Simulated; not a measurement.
**Single-point calculation, with input and output: C$_{2}$H$_{10}$OSi**

C$_{2}$H$_{10}$OSi, computed with RKS PBE0-D4/def2-TZVPP.

The geometry is a transition state. The reaction was set up to form Si1–O7 and H2–H6 and to break Si1–H2 and H6–O7 (atoms counted from 1 in the order of the input); sticks are drawn by distance alone. The geometry comes from this level: PBE0-D4/def2-TZVP.

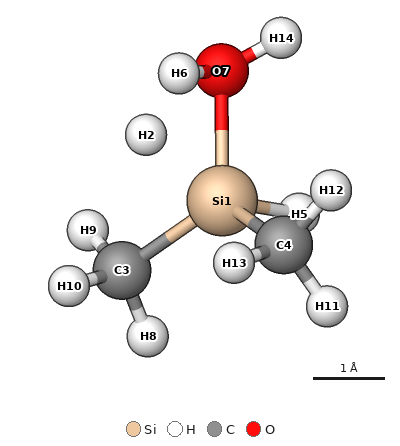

Fig. 1: The input geometry (ball-and-stick view, seen at a tilt; atoms are numbered from 1 in the order of the input). Bond lengths as drawn: C–H 1.09 to 1.10 Å, C–Si 1.87 to 1.88 Å, H–O 0.97 to 1.10 Å, H–Si 1.51 Å and O–Si 1.91 Å.

Input:
```yaml
crystal:
  periodic: [false, false, false]
  atoms:
    - {symbol: Si, position_ang: [-0.110384, 0.169157, 0.206964]}
    - {symbol: H, position_ang: [1.502233, -0.358863, -0.307641]}
    - {symbol: C, position_ang: [-0.558339, -1.543927, 0.797745]}
    - {symbol: C, position_ang: [-0.470777, 0.633270, -1.573997]}
    - {symbol: H, position_ang: [-1.100417, 1.053594, 0.933876]}
    - {symbol: H, position_ang: [1.799081, 0.465329, 0.471337]}
    - {symbol: O, position_ang: [1.244808, 1.023645, 1.242443]}
    - {symbol: H, position_ang: [-1.644172, -1.653891, 0.857098]}
    - {symbol: H, position_ang: [-0.155280, -1.698313, 1.802316]}
    - {symbol: H, position_ang: [-0.147713, -2.318318, 0.147928]}
    - {symbol: H, position_ang: [-1.545741, 0.771505, -1.720775]}
    - {symbol: H, position_ang: [0.015286, 1.583877, -1.817192]}
    - {symbol: H, position_ang: [-0.096027, -0.115980, -2.273698]}
    - {symbol: H, position_ang: [1.267442, 1.988915, 1.233696]}
basis:
  gaussian: {orbitals: def2-TZVPP}
hamiltonian: {xc: pbe0, dispersion: d4}
output: {orbitals: {seedname: orbitals}}
```

Machine: 8 threads of Intel Xeon @ 2.50GHz, 180 GiB of memory available, shared host.

Command:
```bash
dft run in.yaml --threads 8 --pin off --events-out ev --progress --plain --max-ram 19148MiB
```

Output:
```
Functional definition: PBE0
  name "PBE0"
  cite "Adamo & Barone, J. Chem. Phys. 110, 6158 (1999) doi:10.1063/1.478522"
  cite "Perdew, Burke & Ernzerhof, Phys. Rev. Lett. 77, 3865 (1996) doi:10.1103/PhysRevLett.77.3865"
  parent pbe
  parameter a = 0.25
  parameter kappa = 0.804
  parameter beta = 0.06672455060314922
  exchange = (1 - a)*pbe_x(kappa = kappa, mu = beta*pi^2/3) + a*exact_x
  correlation = pbe_c(beta = beta)
1392 factors; their error is unknown
mean field evaluation 1: about -12142.3200 eV, gradient 7.8e1 eV
mean field evaluation 2: about -12135.5658 eV, gradient 9.3e1 eV
mean field evaluation 4: about -12154.4663 eV, gradient 5.2e0 eV
mean field evaluation 8: about -12154.5215 eV, gradient 3.0e-2 eV
mean field evaluation 16: about -12154.5329 eV, gradient 2.0e-5 eV
mean field -12154.53285310 eV, -446.6708437133 hartree, gradient 2.0e-5 eV, S^2 0.000000; 0 other end points of the search recorded, 0 dependent functions left out
reference -12154.53288678 eV, -446.6708449510 hartree; 22, 22 occupied and 253, 253 virtual orbitals, 1392 factors
Total energy: -12154.74539002 eV, -446.6786543009 hartree
```

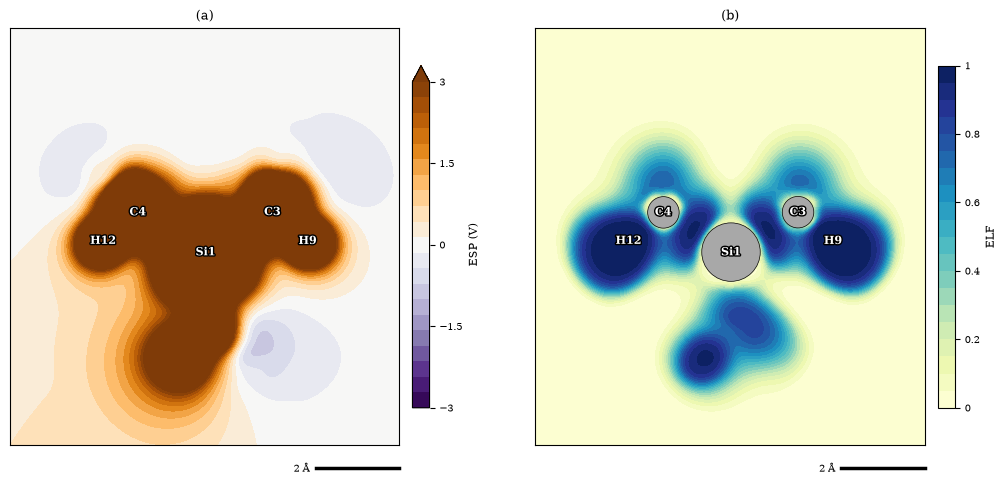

Fig. 2: (a) electrostatic potential; (b) ELF on the plane of atoms C3, Si1 and C4. Grey discs, where drawn, cover atomic cores. C–H (1.09 Å): the ELF climbs to about 1 towards the hydrogen, as it does in any bond to H; a covalent bond by its length.

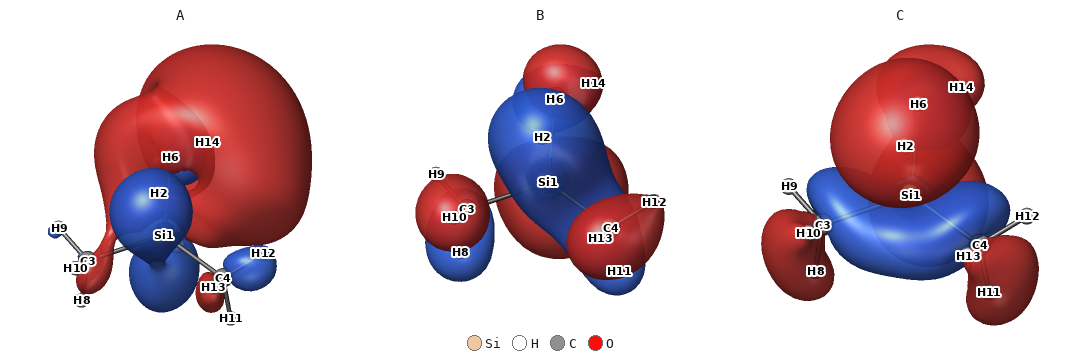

Fig. 3: Three frontier orbitals at ±0.06 Å⁻³ᐟ² (blue and red are the two phases). B is the HOMO−1 (−8.35 eV). It lies mainly on H5 (25 %), Si1 (25 %), O7 (10 %), H2 (10 %) and C4 (10 %). C is the HOMO (−7.01 eV). It lies mainly on H2 (25 %), Si1 (20 %), O7 (10 %), H5 (10 %) and C4 (10 %). A is the LUMO (0.60 eV). By Hirshfeld shares it lies mainly on H14 (45 %), O7 (15 %) and Si1 (15 %). The HOMO–LUMO gap is 7.61 eV between the orbital energies.

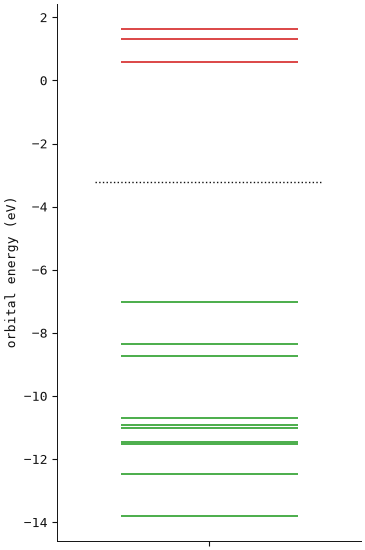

Fig. 4: Orbital energies near the frontier; the dotted line parts filled from empty levels, and levels within 0.02 eV of each other stand side by side. Highest filled −7.01 eV, lowest empty 0.60 eV, 7.61 eV apart.

Summary:

| quantity | value |
| --- | --- |
| outcome | converged |
| total energy | −12154.7454 eV |
| mean-field energy | −12154.5329 eV |
| dispersion energy | −0.2125 eV |
| SCF solution under orbital rotations | stable |
| HOMO | −7.01 eV |
| LUMO | 0.60 eV |
| wall time | 4 s (CPU time 22 s) |
| peak memory | 0.67 GiB |
